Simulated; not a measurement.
# InAs: phonon dispersion

InAs, cubic, space group F4̄3m (No. 216), with a = 6.026 Å. Frequencies computed with LDA from force constants that density-functional perturbation theory gave on 4 × 4 × 4 wavevectors, at the computed lattice constants.

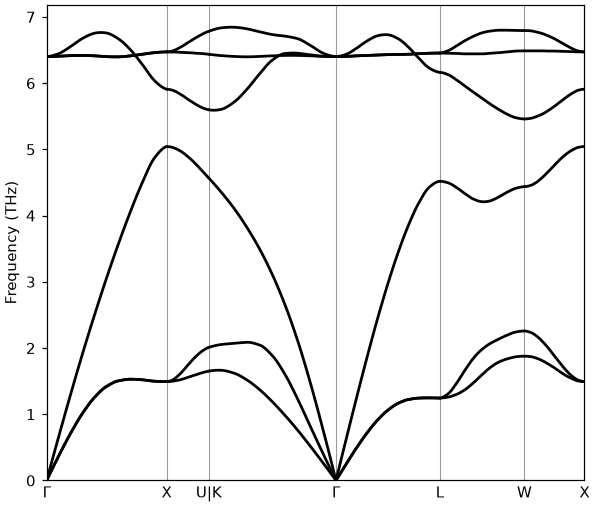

**What is the highest frequency on the path, in THz and in cm⁻¹?** 6.84 THz, which is 228 cm⁻¹.

**How many atoms does the primitive cell hold, judging by the number of branches?** Two: there are 6 branches, three for each atom.

**What is the widest gap in the spectrum on these lines?** It runs from 5.04 to 5.46 THz, with three branches below it.

**Which of the acoustic branches coincide along a line from Γ?** Along Γ–X, for example, the two lowest branches coincide: they are the transverse acoustic pair, which reaches 1.49 THz at X.

Measured cost: 4.7 min on 4 threads of Arm Neoverse V2, shared host (DFPT phonons, LDA, InAs, 2 atoms, k-mesh 12×12×12, cutoff 420 eV, q-mesh 4×4×4).
